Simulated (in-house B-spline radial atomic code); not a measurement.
The calculation used an in-house B-spline radial code at this level: scalar-relativistic (spin-free one-electron X2C) B97-1, spin-polarised, spherical fractional occupations, Fermi nucleus, basis-set limit. The occupation of the 5d shell is varied from Hg⁴⁺ ([Xe] 4f14 5d8 (high spin)) to Hg³⁺ ([Xe] 4f14 5d9 (high spin)), with spherical fractional occupations. Wanted, and plotted below: the total energy less the straight line between the end points, and the eigenvalue of 5d↓ (the dashed line is minus the energy to take the whole electron out).

The curve is convex (below the straight line), with the largest deviation among the points computed, −1.71 eV, at 0.5. The end points differ by 49.8 eV, the energy to take the electron out. The eigenvalue, which is the slope of the energy (Janak's theorem), moves from −56.7 eV at 0 to −43.0 eV at 1; for a straight line it would stay constant, and a parabola would sag by an eighth of this change, scaled to a whole electron, 1.71 eV. Convexity is the mark of the delocalisation error, which puts fractional charges too low; for p, d and f shells the spherical spreading of the fraction adds to it. Exact exchange at spherical fractional occupations leaves self-interaction in partly filled shells, which adds to the curvature.

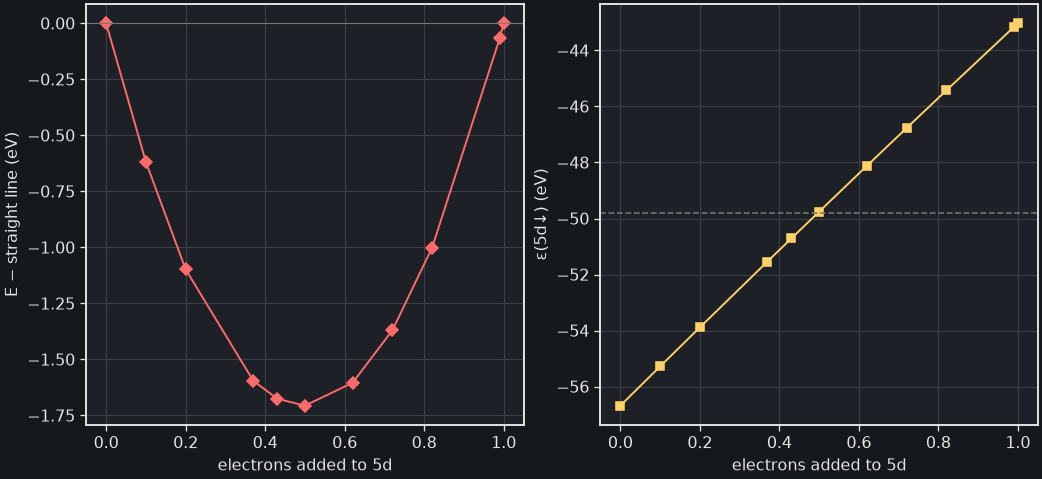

Timing: 11 timed runs behind this took 0.27 to 0.36 s of wall time each (median 0.27 s), on one thread (processor not recorded).
